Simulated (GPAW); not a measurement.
# Electron bands of ZnAu

ZnAu in the cubic space group Pm3̄m, with a = 3.147 Å. The bands below were calculated in GPAW with the PBEsol functional (12 × 12 × 12 k-points). Zero is the Fermi level.

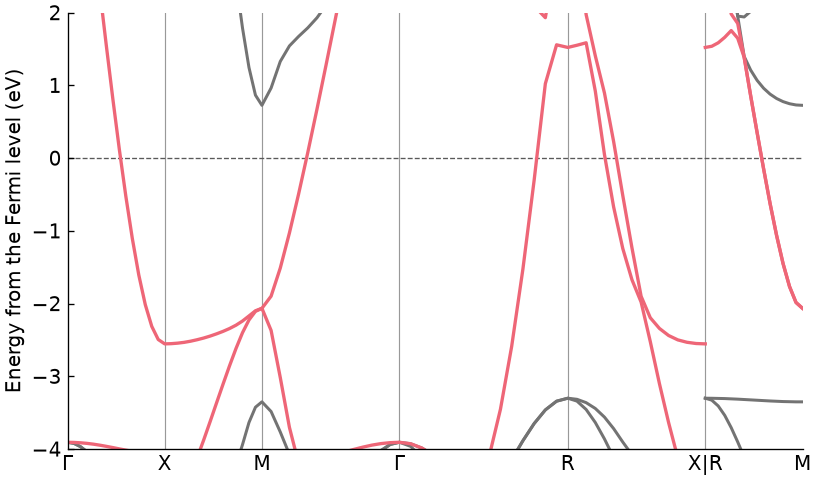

Two bands cross the Fermi level on these lines, so there is no gap. The lowest of them runs from −4.53 eV between Γ and R (about 40 % of the way from Γ) to 1.75 eV between R and M (about 27 % of the way from R). Another, higher up, runs from −2.56 eV at X to 5.16 eV at Γ. The run leaves out spin–orbit coupling, which for Au splits and shifts bands noticeably.

The run (GPAW, SCF and bands, PBEsol, LCAO, ZnAu, 2 atoms, k-mesh 12×12×12, dense mesh 18×18×18) took 84 s on 4 MPI ranks of Arm Neoverse V1, shared host.
